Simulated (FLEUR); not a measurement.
# NaFeO2: which magnetic order is lowest, part 2 of 3

Aim: find out whether NaFeO2 carries moments, and which collinear order costs least.

FLEUR MaX-R8.1; PBE with U = 4.5 eV on Fe d; all-electron FLAPW, Dirac cores, scalar-relativistic bands.

So far, largest spin moment in the muffin-tin sphere (μB): step 2 (start 1: ferro +) 4.26.

The database entry behind the starting cell differs from later determinations by our own check (an axis about 1.0 % short against later determinations), so it need not match the best structure at ambient conditions.

## 3. Order 2, typed as antiferro q=(0,1/2,1/2) +-

Another pattern of signs weighs the neighbour shells otherwise.

This order needs a doubled cell of 8 atoms. The mesh is halved along the doubled vector, so that both cells sample the same points. The k list default-1 (kpts.xml, not shown) is a Γ-centred 10×5×10 mesh.

inp.xml

```
<?xml version="1.0" encoding="UTF-8" standalone="no"?>
<fleurInput fleurInputVersion="0.39">
   <comment>
      NaFeO2
   </comment>
   <calculationSetup>
      <cutoffs Kmax="4.4" Gmax="13.2" GmaxXC="13.2" numbands="0"/>
      <scfLoop itmax="120" minDistance="0.0001" maxIterBroyd="15" imix="Anderson" alpha="0.05" precondParam="0.0" spinf="2.0" sdNocoIR="T"/>
      <coreElectrons ctail="T" frcor="F" kcrel="0" coretail_lmax="0"/>
      <xcFunctional name="pbe" relativisticCorrections="F"/>
      <magnetism jspins="2"/>
      <soc l_soc="F" theta="0.0" phi="0.0" spav="F"/>
      <expertModes spex="0" secvar="F"/>
      <geometryOptimization l_f="F" forcealpha="1.0" forcemix="BFGS" epsdisp="0.00001" epsforce="0.00001"/>
      <ldaU l_linMix="F" mixParam="0.05" spinf="1.0"/>
   </calculationSetup>
   <cell>
      <bzIntegration valenceElectrons="74.0" mode="hist" fermiSmearingEnergy="0.00183747">
         <kPointListSelection listName="default-1"/>
         <xi:include xmlns:xi="http://www.w3.org/2001/XInclude" href="kpts.xml"> </xi:include>
      </bzIntegration>
      <xi:include xmlns:xi="http://www.w3.org/2001/XInclude" href="sym.xml"> </xi:include>
      <bulkLattice scale="1.0">
         <bravaisMatrix>
            <row-1>    2.8522937893976867     1.6467725870716932    10.0370090651941535</row-1>
            <row-2>   -5.7045875788331681     3.2935451740489001    20.0740181304072003</row-2>
            <row-3>   -2.8522937894732761    -1.6467725872417684    20.0740181303883070</row-3>
         </bravaisMatrix>
      </bulkLattice>
   </cell>
   <atomSpecies>
      <species name="Sodium (Na)" element="Na" atomicNumber="11">
         <mtSphere radius="2.8" gridPoints="925" logIncrement="0.012"/>
         <atomicCutoffs lmax="10" lnonsphr="8"/>
         <electronConfig flipSpins="F">
            <coreConfig>(1s1/2)</coreConfig>
            <valenceConfig>(2s1/2) (2p1/2) (2p3/2) (3s1/2)</valenceConfig>
            <stateOccupation state="(3s1/2)" spinUp="0.500000" spinDown="0.500000"/>
         </electronConfig>
         <energyParameters s="3" p="3" d="3" f="4"/>
         <lo type="SCLO" l="0" n="2" eDeriv="0"/>
         <lo type="SCLO" l="1" n="2" eDeriv="0"/>
      </species>
      <species name="Iron (Fe) 4.000" element="Fe" atomicNumber="26">
         <mtSphere radius="2.3" gridPoints="761" logIncrement="0.016"/>
         <atomicCutoffs lmax="8" lnonsphr="6"/>
         <electronConfig flipSpins="F">
            <coreConfig>(1s1/2) (2s1/2) (2p1/2) (2p3/2)</coreConfig>
            <valenceConfig>(3s1/2) (3p1/2) (3p3/2) (4s1/2) (3d3/2) (3d5/2)</valenceConfig>
            <stateOccupation state="(3d3/2)" spinUp="2.0" spinDown="0.4"/>
            <stateOccupation state="(3d5/2)" spinUp="3.0" spinDown="0.6"/>
         </electronConfig>
         <energyParameters s="4" p="4" d="3" f="4"/>
         <ldaU l="2" U="4.5" J="0.0" l_amf="F"/>
         <lo type="SCLO" l="0" n="3" eDeriv="0"/>
         <lo type="SCLO" l="1" n="3" eDeriv="0"/>
      </species>
      <species name="Iron (Fe) -4.000" element="Fe" atomicNumber="26">
         <mtSphere radius="2.3" gridPoints="761" logIncrement="0.016"/>
         <atomicCutoffs lmax="8" lnonsphr="6"/>
         <electronConfig flipSpins="F">
            <coreConfig>(1s1/2) (2s1/2) (2p1/2) (2p3/2)</coreConfig>
            <valenceConfig>(3s1/2) (3p1/2) (3p3/2) (4s1/2) (3d3/2) (3d5/2)</valenceConfig>
            <stateOccupation state="(3d3/2)" spinUp="0.4" spinDown="2.0"/>
            <stateOccupation state="(3d5/2)" spinUp="0.6" spinDown="3.0"/>
         </electronConfig>
         <energyParameters s="4" p="4" d="3" f="4"/>
         <ldaU l="2" U="4.5" J="0.0" l_amf="F"/>
         <lo type="SCLO" l="0" n="3" eDeriv="0"/>
         <lo type="SCLO" l="1" n="3" eDeriv="0"/>
      </species>
      <species name="Oxygen (O)" element="O" atomicNumber="8">
         <mtSphere radius="1.3" gridPoints="431" logIncrement="0.024"/>
         <atomicCutoffs lmax="6" lnonsphr="4"/>
         <electronConfig flipSpins="F">
            <coreConfig>(1s1/2)</coreConfig>
            <valenceConfig>(2s1/2) (2p1/2) (2p3/2)</valenceConfig>
            <stateOccupation state="(2p1/2)" spinUp="0.666667" spinDown="0.666667"/>
            <stateOccupation state="(2p3/2)" spinUp="1.333333" spinDown="1.333333"/>
         </electronConfig>
         <energyParameters s="2" p="2" d="3" f="4"/>
      </species>
   </atomSpecies>
   <atomGroups>
      <atomGroup species="Sodium (Na)">
         <relPos label="                   1">.0000000000 .0000000000 .0000000000</relPos>
         <force calculate="T" relaxXYZ="TTT"/>
      </atomGroup>
      <atomGroup species="Sodium (Na)">
         <relPos label="                   2">.0000000000 1.000/2.000 .0000000000</relPos>
         <force calculate="T" relaxXYZ="TTT"/>
      </atomGroup>
      <atomGroup species="Iron (Fe) 4.000">
         <relPos label="                   3">1.000/2.000 .0000000000 1.000/2.000</relPos>
         <force calculate="T" relaxXYZ="TTT"/>
      </atomGroup>
      <atomGroup species="Iron (Fe) -4.000">
         <relPos label="                   4">1.000/2.000 1.000/2.000 1.000/2.000</relPos>
         <force calculate="T" relaxXYZ="TTT"/>
      </atomGroup>
      <atomGroup species="Oxygen (O)">
         <relPos label="                   5">-.2220000000 .0000000000 -.2220000000</relPos>
         <relPos label="                   7">.2220000000 .0000000000 .2220000000</relPos>
         <force calculate="T" relaxXYZ="TTT"/>
      </atomGroup>
      <atomGroup species="Oxygen (O)">
         <relPos label="                   6">-.2220000000 1.000/2.000 -.2220000000</relPos>
         <relPos label="                   8">.2220000000 1.000/2.000 .2220000000</relPos>
         <force calculate="T" relaxXYZ="TTT"/>
      </atomGroup>
   </atomGroups>
   <output dos="F" band="F" slice="F">
      <bandDOS minEnergy="-.5*Htr" maxEnergy="0.5*Htr" sigma="0.015" storeEVData="T"/>
      <plotting iplot="0" polar="F">
         <plot TwoD="T" vec1="  1.0  0.0  0.0" vec2="  0.0  1.0  0.0" vec3="  0.0  0.0  1.0" zero="  0.0  0.0  0.0" file="plot"/>
      </plotting>
      <moessbauerParams electricFieldGradient="F" isomerShift="F" coreHyperfine="F" valenceHyperfine="F"/>
   </output>
</fleurInput>
```

crystal.txt

```
NaFeO2
&input film=F cartesian=F /
1.50936887217  0.87143452463  5.31135646300
-3.01873774436  1.74286904921  10.62271292601
-1.50936887221  -0.87143452472  10.62271292600
1.8897261246
1.0 1.0 1.0

8
11 0.00000000000  0.00000000000  0.00000000000
11 0.00000000000  0.50000000000  0.00000000000
26 0.50000000000  0.00000000000  0.50000000000 : 4.000
26 0.50000000000  0.50000000000  0.50000000000 : -4.000
8 0.77800000000  0.00000000000  0.77800000000
8 0.77800000000  0.50000000000  0.77800000000
8 0.22200000000  0.00000000000  0.22200000000
8 0.22200000000  0.50000000000  0.22200000000

&kpt div1=10 div2=5 div3=10 gamma=T /
```

Launch:

```bash
$ OMP_NUM_THREADS=1 inpgen -f crystal.txt > inpgen.log  # inp.xml is then edited as shown
$ OMP_NUM_THREADS=1 mpirun -n 4 fleur_MPI > fleur.log
```

The log of the run:

```text
[banner, memory and clock lines left out]
Welcome to FLEUR        (www.flapw.de)
      MaX-Release 8.1          (www.max-centre.eu)

 ========== k-point set info ==========
 Selected k-point list: default-1
 k-point list type: mesh
 10 x 5 x 10
 Number of k points: 252

 ------------Calculation Setup---------------------------
 Number of PE/node        :            4
 Number of OMP-threads    :            1
 k-points in parallel     :            4
 pe's per k-point         :            1
 No of k-point loops      :           63
 Eigenvalue solver        :       lapack
 Number of basis functions:          876
 Approximate size of matrices (H+S) per k-point:         0.011 GB
 no density matrix found ... skipping LDA+U
 Reset of history
 Iteration:     1   Distance:      28.48160453 me/bohr^3
 Iteration:     2   Distance:      25.42184391 me/bohr^3
 Iteration:     3   Distance:      21.47386175 me/bohr^3
 Iteration:     4   Distance:       9.96116077 me/bohr^3
 Iteration:     5   Distance:      10.71143768 me/bohr^3
 Iteration:     6   Distance:       4.57394741 me/bohr^3
 Iteration:     7   Distance:       3.06778057 me/bohr^3
 Iteration:     8   Distance:       1.36547574 me/bohr^3
 Iteration:     9   Distance:       1.24485577 me/bohr^3
 Iteration:    10   Distance:       0.26773432 me/bohr^3
 Iteration:    11   Distance:       0.19999620 me/bohr^3
 Iteration:    12   Distance:       0.09846872 me/bohr^3
 Iteration:    13   Distance:       0.03086234 me/bohr^3
 Iteration:    14   Distance:       0.01541631 me/bohr^3
 Iteration:    15   Distance:       0.00649678 me/bohr^3
 Iteration:    16   Distance:       0.00293267 me/bohr^3
 Iteration:    17   Distance:       0.00265470 me/bohr^3
 Iteration:    18   Distance:       0.00156116 me/bohr^3
 Iteration:    19   Distance:       0.00092951 me/bohr^3
 Iteration:    20   Distance:       0.00046659 me/bohr^3
 Iteration:    21   Distance:       0.00013854 me/bohr^3
 Iteration:    22   Distance:       0.00012298 me/bohr^3
 Iteration:    23   Distance:       0.00002753 me/bohr^3

 ********************************************************************
 Run finished successfully
 Stop message:
   all done
 ********************************************************************

--- out.xml (last complete iteration) ---
<iteration numberForCurrentRun="   23" overallNumber="   23">
         [... left out ...]
         <bandgap value="1.7911805640" units="eV"/>
         <sumValenceSingleParticleEnergies value="-30.1528295614" units="Htr"/>
         <FermiEnergy value="0.4797298881" units="Htr"/>
         <valenceDensity>
            <mtCharges spin="1">
               <mtCharge atomType="1" total="4.3204292" s="1.0918019" p="3.1149115" d="0.0754016" f="0.0257271"/>
               <mtCharge atomType="2" total="4.2887906" s="1.0808597" p="3.1012061" d="0.0692208" f="0.0249679"/>
               <mtCharge atomType="3" total="9.4800796" s="1.1860125" p="3.2565338" d="4.9495707" f="0.0627594"/>
               <mtCharge atomType="4" total="5.3077444" s="1.1677192" p="3.2417614" d="0.8087722" f="0.0644170"/>
               <mtCharge atomType="5" total="2.0374523" s="0.6381183" p="1.3972341" d="0.0018613" f="0.0002022"/>
               <mtCharge atomType="6" total="2.1087821" s="0.6442153" p="1.4618950" d="0.0023406" f="0.0002809"/>
            </mtCharges>
            <mtCharges spin="2">
               <mtCharge atomType="1" total="4.2887906" s="1.0808597" p="3.1012061" d="0.0692208" f="0.0249679"/>
               <mtCharge atomType="2" total="4.3204292" s="1.0918019" p="3.1149115" d="0.0754016" f="0.0257271"/>
               <mtCharge atomType="3" total="5.3077445" s="1.1677192" p="3.2417614" d="0.8087722" f="0.0644170"/>
               <mtCharge atomType="4" total="9.4800796" s="1.1860125" p="3.2565338" d="4.9495707" f="0.0627594"/>
               <mtCharge atomType="5" total="2.1087821" s="0.6442153" p="1.4618950" d="0.0023406" f="0.0002809"/>
               <mtCharge atomType="6" total="2.0374523" s="0.6381183" p="1.3972341" d="0.0018613" f="0.0002022"/>
            </mtCharges>
            <spinDependentCharge spin="1" total="37.0000000" interstitial="5.3104874" mtSpheres="31.6895126"/>
            <spinDependentCharge spin="2" total="37.0000000" interstitial="5.3104874" mtSpheres="31.6895126"/>
            <totalCharge value="74.0000000000"/>
         </valenceDensity>
         [... left out ...]
         <magneticMomentsInMTSpheres units="muBohr">
            <globalMagMoment atomType="1" vec="0.00000   0.00000   0.03164"/>
            <localMagMoment atomType="1" vec="0.00000   0.00000   0.03164"/>
            <globalMagMoment atomType="2" vec="0.00000   0.00000  -0.03164"/>
            <localMagMoment atomType="2" vec="0.00000   0.00000  -0.03164"/>
            <globalMagMoment atomType="3" vec="0.00000   0.00000   4.17234"/>
            <localMagMoment atomType="3" vec="0.00000   0.00000   4.17234"/>
            <globalMagMoment atomType="4" vec="0.00000   0.00000  -4.17234"/>
            <localMagMoment atomType="4" vec="0.00000   0.00000  -4.17234"/>
            <globalMagMoment atomType="5" vec="0.00000   0.00000  -0.07133"/>
            <localMagMoment atomType="5" vec="0.00000   0.00000  -0.07133"/>
            <globalMagMoment atomType="6" vec="0.00000   0.00000   0.07133"/>
            <localMagMoment atomType="6" vec="0.00000   0.00000   0.07133"/>
         </magneticMomentsInMTSpheres>
         [... left out ...]
         <totalEnergy value="    -3171.3678242309" units="Htr">
            <sumOfEigenvalues value="    -1767.5725251693">
               <coreElectrons value="-1737.4196956080"/>
               <valenceElectrons value="-30.1528295614"/>
            </sumOfEigenvalues>
            <densityCoulombPotentialIntegral value="-4746.8714416510"/>
            <densityEffectivePotentialIntegral value="-4973.6110255961"/>
            <chargeDenXCDenIntegral value="-175.1702485263"/>
            <FockExchangeEnergyValence value="0.0000000000"/>
            <FockExchangeEnergyCore value="0.0000000000"/>
         [... left out ...]
            <dftUCorrection value="-0.8408647314"/>
            <tkbTimesEntropy value="0.0000000000"/>
            <freeEnergy value="-3171.3678242309"/>
            <extrapolationTo0K value="-3171.3678242309"/>
         </totalEnergy>
         [... left out ...]
         <ldaUDensityMatrixConvergence>
            <distance spin="1" distance="0.000001"/>
            <distance spin="2" distance="0.000001"/>
         </ldaUDensityMatrixConvergence>
         <densityConvergence units="me/bohr^3">
            <chargeDensity spin="1" distance="0.0000182135"/>
            <chargeDensity spin="2" distance="0.0000181302"/>
            <overallChargeDensity distance="0.0000275282"/>
            <spinDensity distance="0.0000237291"/>
         </densityConvergence>
      </iteration>
```

Run time: 27 min. Hardware: 4 MPI ranks of Intel Xeon Platinum 8223CL at 3.00GHz (Skylake/Cascade Lake), shared host; peak memory 1.1 GiB.

Spin moment in the muffin-tin sphere by atom:

```csv
atom,spin moment in the muffin-tin sphere (μB)
Na1,0.03
Na2,-0.03
Fe3,4.17
Fe4,-4.17
O5,-0.07
O6,0.07
O7,-0.07
O8,0.07
```

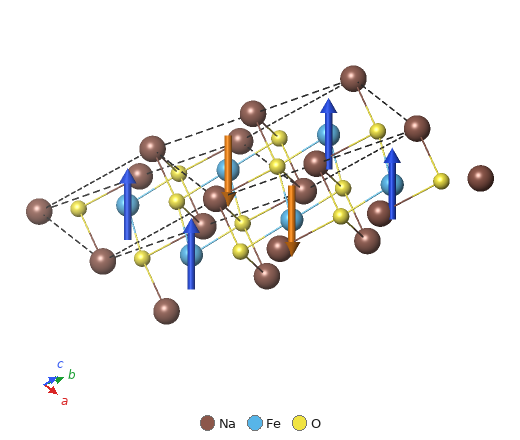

Spin moment in the muffin-tin sphere as arrows, the longest 4.17 μB. Up and down stand for the sign. Arrows give size and sign along the axis of quantisation, drawn up and down the page. The two directions have two colours. Bonds to atoms that aren't drawn are left out. 2×1×1 cells are drawn. Some periodic images of atoms are drawn too.

Numbers from this step:

```yaml
free_energy: -86297.3148 eV
program_s_band_gap_on_this_mesh_in_a_metal_only_a_level_spacing: 1.791 eV
magnetization: 0 μB
final_state: antiferromagnetic
```

It lies 96.4 meV a seeded atom under the first start, and its largest moment is 4.17 μB against 4.26 μB.

## 4. Order 3, typed as antiferro q=(0,0,1/2) +-

An opposed order shows whether neighbours prefer unlike signs.

This order needs a doubled cell of 8 atoms. The mesh is halved along the doubled vector, so that both cells sample the same points. The k list default-1 (kpts.xml, not shown) is a Γ-centred 10×10×5 mesh.

inp.xml: that of step 3 with these lines changed.

```diff
@@ -24,5 +24,5 @@
          <bravaisMatrix>
-            <row-1>    2.8522937893976867     1.6467725870716932    10.0370090651941535</row-1>
-            <row-2>   -5.7045875788331681     3.2935451740489001    20.0740181304072003</row-2>
-            <row-3>   -2.8522937894732761    -1.6467725872417684    20.0740181303883070</row-3>
+            <row-1>    2.8522937894543787     1.6467725870150014    10.0370090651941535</row-1>
+            <row-2>   -2.8522937894543787     1.6467725870150014    10.0370090651941535</row-2>
+            <row-3>    0.0000000000000000    -6.5870903484379504    20.0740181303883070</row-3>
          </bravaisMatrix>
@@ -85,7 +85,4 @@
       <atomGroup species="Sodium (Na)">
-         <relPos label="                   1">.0000000000 .0000000000 .0000000000</relPos>
-         <force calculate="T" relaxXYZ="TTT"/>
-      </atomGroup>
-      <atomGroup species="Sodium (Na)">
-         <relPos label="                   2">.0000000000 1.000/2.000 .0000000000</relPos>
+         <relPos label="                   1">.0000000000 .0000000000 -1.000/4.000</relPos>
+         <relPos label="                   2">.0000000000 .0000000000 1.000/4.000</relPos>
          <force calculate="T" relaxXYZ="TTT"/>
@@ -93,3 +90,3 @@
       <atomGroup species="Iron (Fe) 4.000">
-         <relPos label="                   3">1.000/2.000 .0000000000 1.000/2.000</relPos>
+         <relPos label="                   3">1.000/2.000 1.000/2.000 .0000000000</relPos>
          <force calculate="T" relaxXYZ="TTT"/>
@@ -101,4 +98,4 @@
       <atomGroup species="Oxygen (O)">
-         <relPos label="                   5">-.2220000000 .0000000000 -.2220000000</relPos>
-         <relPos label="                   7">.2220000000 .0000000000 .2220000000</relPos>
+         <relPos label="                   5">-.2220000000 -.2220000000 .1390000000</relPos>
+         <relPos label="                   7">.2220000000 .2220000000 -.1390000000</relPos>
          <force calculate="T" relaxXYZ="TTT"/>
@@ -106,4 +103,4 @@
       <atomGroup species="Oxygen (O)">
-         <relPos label="                   6">-.2220000000 1.000/2.000 -.2220000000</relPos>
-         <relPos label="                   8">.2220000000 1.000/2.000 .2220000000</relPos>
+         <relPos label="                   6">-.2220000000 -.2220000000 -.3610000000</relPos>
+         <relPos label="                   8">.2220000000 .2220000000 .3610000000</relPos>
          <force calculate="T" relaxXYZ="TTT"/>
```

crystal.txt

```
NaFeO2
&input film=F cartesian=F /
1.50936887220  0.87143452460  5.31135646300
-1.50936887220  0.87143452460  5.31135646300
0.00000000000  -3.48573809860  10.62271292600
1.8897261246
1.0 1.0 1.0

8
11 0.00000000000  0.00000000000  0.00000000000
11 0.00000000000  0.00000000000  0.50000000000
26 0.50000000000  0.50000000000  0.25000000000 : 4.000
26 0.50000000000  0.50000000000  0.75000000000 : -4.000
8 0.77800000000  0.77800000000  0.38900000000
8 0.77800000000  0.77800000000  0.88900000000
8 0.22200000000  0.22200000000  0.11100000000
8 0.22200000000  0.22200000000  0.61100000000

&kpt div1=10 div2=10 div3=5 gamma=T /
```

The log of the run:

```text
[banner, memory and clock lines left out]
Welcome to FLEUR        (www.flapw.de)
      MaX-Release 8.1          (www.max-centre.eu)

 ========== k-point set info ==========
 Selected k-point list: default-1
 k-point list type: mesh
 0 x 0 x 0
 Number of k points: 144

 [... set-up left out ...]
 no density matrix found ... skipping LDA+U
 Reset of history
 Iteration:     1   Distance:      28.48110479 me/bohr^3
 Iteration:     2   Distance:      25.42146034 me/bohr^3
 Iteration:     3   Distance:      21.47367621 me/bohr^3
[...]
[... left out ...]
            <freeEnergy value="-3171.3678741926"/>
            <extrapolationTo0K value="-3171.3678741926"/>
         </totalEnergy>
         [... left out ...]
         <ldaUDensityMatrixConvergence>
            <distance spin="1" distance="0.000001"/>
            <distance spin="2" distance="0.000001"/>
         </ldaUDensityMatrixConvergence>
         <densityConvergence units="me/bohr^3">
            <chargeDensity spin="1" distance="0.0000178042"/>
            <chargeDensity spin="2" distance="0.0000183593"/>
            <overallChargeDensity distance="0.0000274695"/>
            <spinDensity distance="0.0000235274"/>
         </densityConvergence>
      </iteration>
```

Elapsed: 12 min, on 4 MPI ranks; peak memory 0.83 GiB.

Spin moment in the muffin-tin sphere by atom:

```csv
atom,spin moment in the muffin-tin sphere (μB)
Na1,0.00
Na2,0.00
Fe3,4.17
Fe4,-4.17
O5,0.07
O6,-0.07
O7,0.07
O8,-0.07
```

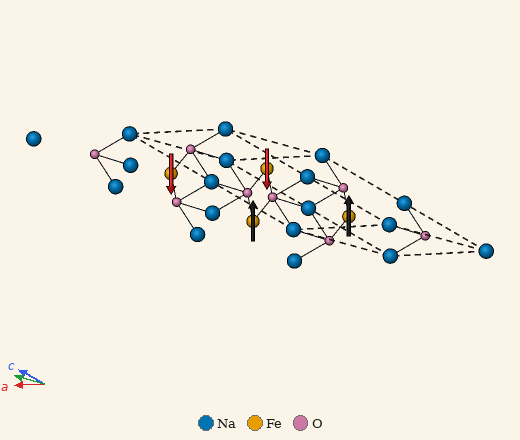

Spin moment in the muffin-tin sphere as arrows, the longest 4.17 μB. Up and down stand for the sign. Arrows give size and sign along the axis of quantisation, drawn up and down the page. The two directions have two colours. Bonds to atoms that aren't drawn are left out. 2×1×1 cells are drawn. Some periodic images of atoms are drawn too.

Numbers from this step:

```
free energy                                                       : -86297.3162 eV
program's band gap on this mesh (in a metal only a level spacing) : 1.836 eV
magnetization                                                     : 0 μB
final state                                                       : antiferromagnetic
```

It lies 97.0 meV a seeded atom under the first start, and its largest moment is 4.17 μB against 4.26 μB.

(Continued in part 3 of 3.)

[Logs and program files are shortened in this print: banners, set-up blocks, solver, clock and traceback lines can be left out without a mark of their own.]

[Logs are printed without paths, hosts, clocks, repeated set-up lines and the standing remarks that a program may print on its own settings, such as how far it seeks lower states.]

[Hosts, paths, dates, database ids (printed as entryN), source tags and the programs' standing remarks are cut or masked in the printed files.]

[Where a cell is said to come from a database of computed structures, the database is the Materials Project.]
